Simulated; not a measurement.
## Molecular dynamics of C₂H₇GeNSi

System: C₂H₇GeNSi.
Method: RKS PBE-d4/def2-SVP.

The geometry comes from this level: PBE0-D4/def2-TZVP.

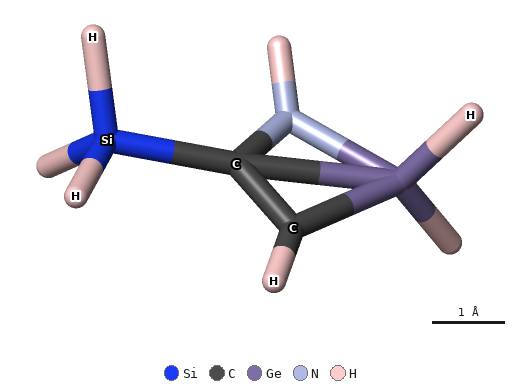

**Figure 1.** The starting structure (stick view, seen at a tilt). Sticks mark near contacts.

The input:
```yaml
crystal:
  periodic: [false, false, false]
  atoms:
    - {symbol: Si, position_ang: [-1.710690, 0.992798, 0.602157]}
    - {symbol: C, position_ang: [-0.208180, 0.040786, 0.010837]}
    - {symbol: C, position_ang: [-0.019444, -1.300335, 0.036601]}
    - {symbol: Ge, position_ang: [1.762234, -1.028663, -0.657638]}
    - {symbol: N, position_ang: [0.893618, 0.659824, -0.622824]}
    - {symbol: H, position_ang: [-1.281636, 2.036987, 1.573045]}
    - {symbol: H, position_ang: [-2.385602, 1.669362, -0.536303]}
    - {symbol: H, position_ang: [-2.648381, 0.051611, 1.263707]}
    - {symbol: H, position_ang: [-0.711913, -2.075692, 0.323386]}
    - {symbol: H, position_ang: [2.192317, -1.490888, -2.061213]}
    - {symbol: H, position_ang: [2.949769, -1.126197, 0.317389]}
    - {symbol: H, position_ang: [1.244808, 1.515209, -0.215045]}
basis:
  gaussian: {orbitals: def2-SVP}
hamiltonian: {xc: {name: PBE}, dispersion: d4}
md: {timestep: 0.5 fs, n_steps: 20, ensemble: nvt_langevin, temperature: 1000, initial_velocities: maxwell_boltzmann, friction: 0.01, seed: 281}
```

Run as:
```bash
dft run in.yaml --threads 4 --pin off --events-out ev --progress --plain --max-ram 10444MiB
```

Output:
```
Functional definition: PBE
  name "PBE"
  cite "Perdew, Burke & Ernzerhof, Phys. Rev. Lett. 77, 3865 (1996) doi:10.1103/PhysRevLett.77.3865"
  parent pbe
  parameter kappa = 0.804
  parameter beta = 0.06672455060314922
  exchange = pbe_x(kappa = kappa, mu = beta*pi^2/3)
  correlation = pbe_c(beta = beta)
1441 factors; their error is unknown
mean field evaluation 1: about -68031.0662 eV, gradient 7.0e1 eV
mean field evaluation 2: about -67945.0057 eV, gradient 1.7e2 eV
mean field evaluation 4: about -68040.2012 eV, gradient 3.1e1 eV
mean field evaluation 8: about -68042.6278 eV, gradient 3.7e-1 eV
mean field evaluation 16: about -68042.5247 eV, gradient 2.6e-4 eV
mean field -68042.52474020 eV, -2500.5166633227 hartree, gradient 1.8e-5 eV, S^2 0.000000; 0 other end points of the search recorded, 0 dependent functions left out
the calculation of the forces begins
reference -68042.52478285 eV, -2500.5166648898 hartree; 36, 36 occupied and 91, 91 virtual orbitals, 1441 factors
md step     0: t =     0.00 fs  T =   916.7 K  F+E_penalty+E_count = -68042.82924216 eV  E_kin = 1.421860 eV  (30 SCF iters)
these checks for a lower state are left out or cut short: starts, cluster_reference, orbital_swaps, neighbouring_geometries, increment
1441 factors; their error is unknown
mean field -68042.50992701 eV, -2500.5161189481 hartree, gradient 2.6e-5 eV, S^2 0.000000; 0 other end points of the search recorded, 0 dependent functions left out
[... from here on the field's lines of each further geometry are left out, up to the last ...]
md step     1: t =     0.50 fs  T =   909.5 K  F+E_penalty+E_count = -68042.81431762 eV  E_kin = 1.410731 eV  (32 SCF iters, 3 dispersion substeps)
md step     2: t =     1.00 fs  T =   867.9 K  F+E_penalty+E_count = -68042.77201303 eV  E_kin = 1.346216 eV  (32 SCF iters, 3 dispersion substeps)
md step     3: t =     1.50 fs  T =   773.8 K  F+E_penalty+E_count = -68042.71710836 eV  E_kin = 1.200297 eV  (32 SCF iters, 3 dispersion substeps)
md step     4: t =     2.00 fs  T =   752.0 K  F+E_penalty+E_count = -68042.66216405 eV  E_kin = 1.166408 eV  (33 SCF iters, 3 dispersion substeps)
md step     5: t =     2.50 fs  T =   662.0 K  F+E_penalty+E_count = -68042.61245725 eV  E_kin = 1.026775 eV  (33 SCF iters, 3 dispersion substeps)
md step     6: t =     3.00 fs  T =   615.2 K  F+E_penalty+E_count = -68042.56288755 eV  E_kin = 0.954307 eV  (34 SCF iters, 3 dispersion substeps)
md step     7: t =     3.50 fs  T =   600.5 K  F+E_penalty+E_count = -68042.50693830 eV  E_kin = 0.931491 eV  (34 SCF iters, 3 dispersion substeps)
md step     8: t =     4.00 fs  T =   550.4 K  F+E_penalty+E_count = -68042.44374277 eV  E_kin = 0.853732 eV  (34 SCF iters, 3 dispersion substeps)
md step     9: t =     4.50 fs  T =   482.2 K  F+E_penalty+E_count = -68042.37720803 eV  E_kin = 0.747887 eV  (34 SCF iters, 3 dispersion substeps)
md step    10: t =     5.00 fs  T =   426.3 K  F+E_penalty+E_count = -68042.31638101 eV  E_kin = 0.661194 eV  (34 SCF iters, 3 dispersion substeps)
md step    11: t =     5.50 fs  T =   377.7 K  F+E_penalty+E_count = -68042.26480380 eV  E_kin = 0.585874 eV  (34 SCF iters, 3 dispersion substeps)
md step    12: t =     6.00 fs  T =   405.3 K  F+E_penalty+E_count = -68042.22258700 eV  E_kin = 0.628637 eV  (35 SCF iters, 3 dispersion substeps)
md step    13: t =     6.50 fs  T =   384.9 K  F+E_penalty+E_count = -68042.18910103 eV  E_kin = 0.597016 eV  (35 SCF iters, 3 dispersion substeps)
md step    14: t =     7.00 fs  T =   394.2 K  F+E_penalty+E_count = -68042.16673102 eV  E_kin = 0.611409 eV  (34 SCF iters, 3 dispersion substeps)
md step    15: t =     7.50 fs  T =   412.7 K  F+E_penalty+E_count = -68042.15150890 eV  E_kin = 0.640182 eV  (34 SCF iters, 3 dispersion substeps)
md step    16: t =     8.00 fs  T =   411.2 K  F+E_penalty+E_count = -68042.14246629 eV  E_kin = 0.637878 eV  (34 SCF iters, 3 dispersion substeps)
md step    17: t =     8.50 fs  T =   419.2 K  F+E_penalty+E_count = -68042.14529858 eV  E_kin = 0.650271 eV  (31 SCF iters, 3 dispersion substeps)
md step    18: t =     9.00 fs  T =   416.5 K  F+E_penalty+E_count = -68042.15962565 eV  E_kin = 0.646117 eV  (34 SCF iters, 3 dispersion substeps)
md step    19: t =     9.50 fs  T =   439.8 K  F+E_penalty+E_count = -68042.18157739 eV  E_kin = 0.682160 eV  (35 SCF iters, 3 dispersion substeps)
the calculation of the forces begins
reference -68041.90095064 eV, -2500.4937394790 hartree; 36, 36 occupied and 91, 91 virtual orbitals, 1441 factors
1441 factors; their error is unknown
mean field evaluation 192: about -68041.9007 eV, gradient 2.7e-1 eV
mean field -68041.90090695 eV, -2500.4937378735 hartree, gradient 1.7e-5 eV, S^2 0.000000; 1 other end points of the search recorded, 0 dependent functions left out
the calculation of the forces begins
reference -68041.90095064 eV, -2500.4937394790 hartree; 36, 36 occupied and 91, 91 virtual orbitals, 1441 factors
md step    20: t =    10.00 fs  T =   458.9 K  F+E_penalty+E_count = -68042.20162018 eV  E_kin = 0.711879 eV  (31 SCF iters, 3 dispersion substeps)
```

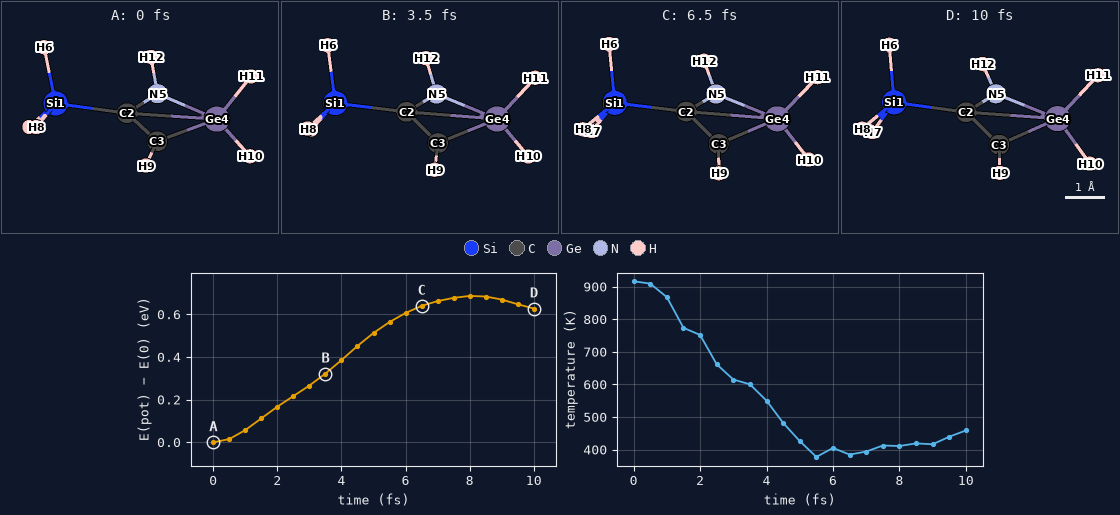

**Figure 2.** Frames of the molecular dynamics (ball-and-stick, seen at a tilt) above the curves, on which the letters mark them. The trajectory kept here has 21 frames over 10 fs. The temperature starts at 917 K, ranges from 378 to 917 K and averages 413 K over the second half. The potential energy ends 0.628 eV above its first value. After an unweighted best fit of the last frame on the first, the root-mean-square displacement is 0.22 Å, and H8 has moved furthest (0.44 Å).

```
Total energy: -68042.20166386 eV, -2500.5047904863 hartree
Atom 0 at    -1.720262     1.036340     0.641211 Å, force    -0.449390     0.191485    -1.080512 eV/Å
Atom 1 at    -0.222352     0.047059     0.055317 Å, force     0.287243    -2.231941    -1.230110 eV/Å
Atom 2 at    -0.026530    -1.361194    -0.073573 Å, force     0.054724     0.532157     1.025502 eV/Å
Atom 3 at     1.768502    -1.056482    -0.655569 Å, force     0.521892     0.040023    -2.036463 eV/Å
Atom 4 at     0.863724     0.676476    -0.612328 Å, force    -0.770399    -1.061536     0.584257 eV/Å
Atom 5 at    -1.105915     2.025567     1.587676 Å, force    -0.306021     0.248524     0.030668 eV/Å
Atom 6 at    -2.354017     1.612042    -0.647534 Å, force     0.478824     0.261703     0.538256 eV/Å
Atom 7 at    -2.948417     0.339259     1.156987 Å, force     0.379589    -0.304547     0.422716 eV/Å
Atom 8 at    -0.519140    -2.351650     0.090791 Å, force    -0.275381     1.109413     0.246976 eV/Å
Atom 9 at     2.077580    -1.624300    -2.182648 Å, force    -0.067356     0.537681     1.007399 eV/Å
Atom 10 at     3.153394    -1.054546     0.071674 Å, force    -0.320345    -0.003413     0.210940 eV/Å
Atom 11 at     1.035983     1.655742    -0.459367 Å, force     0.466619     0.680452     0.280371 eV/Å
Dipole moment:     0.152474     0.067951     0.196559 e Å
```

Trajectory as extended XYZ (Å, eV, eV/Å), 8 of the 21 frames kept, from step=0 to step=20:
```
12
Properties=species:S:1:pos:R:3:forces:R:3 step=0 time_fs=0.0 energy=-68042.82924 temperature=916.7
Si   -1.7107    0.9928    0.6022   -0.0019  -0.0137  -0.0130
C    -0.2082    0.0408    0.0108   -0.0667   0.7385  -0.0104
C    -0.0194   -1.3003    0.0366    0.1974  -0.7167   0.0201
Ge    1.7622   -1.0287   -0.6576    0.2065  -0.2804  -0.0709
N     0.8936    0.6598   -0.6228   -0.1660   0.0299  -0.3391
H    -1.2816    2.0370    1.5730    0.0823   0.2375   0.2096
H    -2.3856    1.6694   -0.5363   -0.1686   0.1671  -0.2419
H    -2.6484    0.0516    1.2637   -0.2173  -0.1933   0.1507
H    -0.7119   -2.0757    0.3234   -0.3795  -0.4912   0.1421
H     2.1923   -1.4909   -2.0612    0.0732  -0.0734  -0.2262
H     2.9498   -1.1262    0.3174    0.1877  -0.0080   0.1582
H     1.2448    1.5152   -0.2150    0.2529   0.6036   0.2207
12
Properties=species:S:1:pos:R:3:forces:R:3 step=3 time_fs=1.5 energy=-68042.71711 temperature=773.8
Si   -1.7093    0.9984    0.6099   -0.3123  -0.1291   0.1555
C    -0.2020    0.0585    0.0179   -0.4843  -1.3579   0.0432
C    -0.0225   -1.3197    0.0235    1.4786   2.0849  -0.3828
Ge    1.7635   -1.0307   -0.6573   -0.0866  -0.0620   0.5913
N     0.8807    0.6641   -0.6232    0.2470   0.4853  -0.0941
H    -1.2324    2.0327    1.5795   -0.0513   0.2139   0.1095
H    -2.3864    1.6363   -0.5503   -0.1016   0.2983  -0.2160
H    -2.7355    0.1040    1.2625    0.2195  -0.0186   0.0286
H    -0.6284   -2.1310    0.2575   -1.5449  -1.5766   0.6095
H     2.1603   -1.5031   -2.0181    0.3033  -0.2597  -1.0488
H     2.9905   -1.1514    0.2707    0.0930   0.0902   0.1985
H     1.1926    1.5571   -0.2418    0.2397   0.2311   0.0057
12
Properties=species:S:1:pos:R:3:forces:R:3 step=6 time_fs=3.0 energy=-68042.56289 temperature=615.2
Si   -1.7093    1.0038    0.6157   -0.6138  -0.1649   0.4527
C    -0.1985    0.0747    0.0247   -0.8561  -2.8766   0.0628
C    -0.0239   -1.3339    0.0086    1.1220   2.3311  -0.0664
Ge    1.7647   -1.0337   -0.6564   -0.1954   0.0578   0.8607
N     0.8701    0.6661   -0.6213    0.7229   1.3535   0.1213
H    -1.1807    2.0305    1.5892   -0.2300   0.1055  -0.0557
H    -2.3845    1.6122   -0.5606   -0.0530   0.4143  -0.2174
H    -2.8204    0.1506    1.2621    0.6947   0.1689  -0.1083
H    -0.5774   -2.2150    0.2172   -1.1209  -0.7052   0.4395
H     2.1393   -1.5245   -1.9971    0.4041  -0.3376  -1.4573
H     3.0247   -1.1644    0.2304    0.0189   0.1611   0.2318
H     1.1528    1.6039   -0.2731    0.1064  -0.5079  -0.2637
12
Properties=species:S:1:pos:R:3:forces:R:3 step=9 time_fs=4.5 energy=-68042.37721 temperature=482.2
Si   -1.7097    1.0108    0.6200   -0.7867  -0.1075   0.6995
C    -0.1987    0.0841    0.0311   -0.9940  -3.6987  -0.0335
C    -0.0246   -1.3426   -0.0081    0.1875   0.9961   0.4998
Ge    1.7658   -1.0377   -0.6554   -0.0844   0.0471   0.6288
N     0.8630    0.6660   -0.6207    0.8479   1.8202   0.2172
H    -1.1379    2.0338    1.5986   -0.3946  -0.0256  -0.2211
H    -2.3785    1.5963   -0.5676   -0.0228   0.5272  -0.2706
H    -2.8957    0.2026    1.2511    1.0399   0.2368  -0.1504
H    -0.5553   -2.3081    0.1982   -0.1813   1.1607   0.0790
H     2.1184   -1.5461   -2.0049    0.3661  -0.2600  -1.3308
H     3.0614   -1.1633    0.1908   -0.0929   0.1935   0.2244
H     1.1153    1.6356   -0.3073    0.1152  -0.8900  -0.3425
12
Properties=species:S:1:pos:R:3:forces:R:3 step=11 time_fs=5.5 energy=-68042.26480 temperature=377.7
Si   -1.7110    1.0157    0.6232   -0.8288  -0.0427   0.6937
C    -0.2008    0.0851    0.0349   -0.9095  -3.8242  -0.1674
C    -0.0242   -1.3460   -0.0200   -0.2301   0.2013   0.7860
Ge    1.7663   -1.0405   -0.6553    0.0776  -0.0132   0.1817
N     0.8609    0.6672   -0.6206    0.7021   1.5632   0.2017
H    -1.1195    2.0381    1.6023   -0.4664  -0.0844  -0.2889
H    -2.3732    1.5909   -0.5758    0.0212   0.5540  -0.2456
H    -2.9306    0.2338    1.2396    1.1467   0.2242  -0.1247
H    -0.5460   -2.3591    0.1860    0.2021   2.0606  -0.0673
H     2.1079   -1.5627   -2.0266    0.2743  -0.1105  -0.9417
H     3.0837   -1.1556    0.1672   -0.1720   0.1920   0.2054
H     1.0995    1.6428   -0.3363    0.1828  -0.7204  -0.2329
12
Properties=species:S:1:pos:R:3:forces:R:3 step=14 time_fs=7.0 energy=-68042.16673 temperature=394.2
Si   -1.7140    1.0231    0.6295   -0.8902   0.0291   0.3156
C    -0.2065    0.0799    0.0423   -0.5396  -3.6390  -0.5052
C    -0.0231   -1.3512   -0.0383   -0.5293  -0.3646   1.0377
Ge    1.7669   -1.0453   -0.6552    0.3170  -0.1086  -0.7597
N     0.8607    0.6717   -0.6187    0.1629   0.4157   0.1917
H    -1.1085    2.0400    1.6007   -0.4804  -0.0493  -0.2658
H    -2.3731    1.5843   -0.5959    0.1738   0.5105  -0.0525
H    -2.9622    0.2753    1.2139    1.1311   0.1305  -0.0017
H    -0.5364   -2.4019    0.1595    0.4120   2.6280  -0.1128
H     2.0933   -1.5877   -2.0833    0.1052   0.1977  -0.0783
H     3.1105   -1.1331    0.1368   -0.2528   0.1525   0.1777
H     1.0766    1.6405   -0.3792    0.3902   0.0975   0.0533
12
Properties=species:S:1:pos:R:3:forces:R:3 step=17 time_fs=8.5 energy=-68042.14530 temperature=419.2
Si   -1.7168    1.0297    0.6359   -0.8424   0.0827  -0.3536
C    -0.2143    0.0661    0.0486   -0.0952  -3.0395  -0.8841
C    -0.0248   -1.3559   -0.0563   -0.4768  -0.3844   1.1184
Ge    1.7672   -1.0510   -0.6549    0.4731  -0.0983  -1.5757
N     0.8625    0.6752   -0.6161   -0.4474  -0.8941   0.2891
H    -1.1065    2.0339    1.5948   -0.4099   0.0883  -0.1347
H    -2.3681    1.5905   -0.6233    0.3573   0.3952   0.2610
H    -2.9689    0.3097    1.1834    0.9020  -0.0313   0.1784
H    -0.5300   -2.3998    0.1261    0.3063   2.4080  -0.0113
H     2.0825   -1.6107   -2.1438   -0.0159   0.4362   0.6468
H     3.1352   -1.0965    0.1031   -0.3065   0.0794   0.1781
H     1.0541    1.6383   -0.4238    0.5555   0.9578   0.2877
12
Properties=species:S:1:pos:R:3:forces:R:3 step=20 time_fs=10.0 energy=-68042.20162 temperature=458.9
Si   -1.7203    1.0363    0.6412   -0.4494   0.1915  -1.0805
C    -0.2224    0.0471    0.0553    0.2872  -2.2319  -1.2301
C    -0.0265   -1.3612   -0.0736    0.0547   0.5322   1.0255
Ge    1.7685   -1.0565   -0.6556    0.5219   0.0400  -2.0365
N     0.8637    0.6765   -0.6123   -0.7704  -1.0615   0.5843
H    -1.1059    2.0256    1.5877   -0.3060   0.2485   0.0307
H    -2.3540    1.6120   -0.6475    0.4788   0.2617   0.5383
H    -2.9484    0.3393    1.1570    0.3796  -0.3045   0.4227
H    -0.5191   -2.3516    0.0908   -0.2754   1.1094   0.2470
H     2.0776   -1.6243   -2.1826   -0.0674   0.5377   1.0074
H     3.1534   -1.0545    0.0717   -0.3203  -0.0034   0.2109
H     1.0360    1.6557   -0.4594    0.4666   0.6805   0.2804
```

Key numbers:

```csv
quantity,value
outcome,finished
mean temperature over the second half,413 K
trajectory,"20 steps, 10 fs"
ensemble,nvt_langevin
temperature in the input,1000 K
time step,0.5 fs
potential energy (last step),−68042.2017 eV
mean-field energy (last step),−68041.9010 eV
dispersion energy (last step),−0.3007 eV
SCF solution under orbital rotations (last step),stable
largest force (length of the vector) (last step),2.565 eV/Å
dipole moment (last step),1.24 D
hardware,"4 threads of Intel Xeon @ 2.50GHz, 15 GiB of memory available, shared host"
wall time,33 s (CPU time 2 min)
peak memory,0.53 GiB
```

So short a trajectory is not equilibrated. The logged temperature at the start can lie below the typed one, since it is counted over all degrees of freedom. The temperature stays far from the 1000 K of the thermostat over the second half: the run isn't equilibrated.
